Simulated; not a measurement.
# Heat capacity of KBr from its phonons

KBr, cubic, space group Pm3̄m (No. 221); a = 3.828 Å. The phonons behind the curve were computed with LDA from force constants that density-functional perturbation theory gave on 4 × 4 × 4 wavevectors (a plane-wave cutoff of 420 eV and 8 × 8 × 8 k-points), at the computed lattice constants.

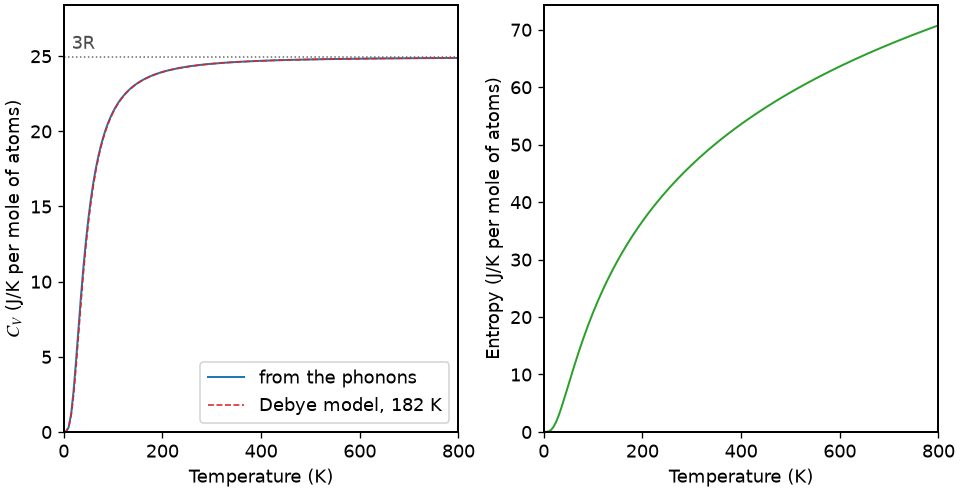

At 300 K the heat capacity is 24.5 J/K per mole of atoms, 98 % of the classical 3R = 24.9. Half of 3R is reached at 44 K and 90 % at 123 K. The highest phonon frequency is 163 cm⁻¹, which corresponds to 234 K: far below that temperature the stiffest modes are hardly excited. The dashed line is a Debye model with 182 K, taken from the second moment of the spectrum. It departs most near 30 K, where it is 0.5 J/K lower than the sum over the computed modes. The vibrational entropy at 300 K is 46.5 J/K per mole of atoms. The calculation is harmonic and at constant volume, so a measured heat capacity at constant pressure lies somewhat higher at high temperature.

This is not the usual form of KBr, which has the space group Fm3̄m.

Cost of the run (DFPT phonons, LDA, KBr, 2 atoms, k-mesh 8×8×8, cutoff 420 eV, q-mesh 4×4×4): 68 s of wall time on 4 threads of Arm Neoverse V2, shared host.
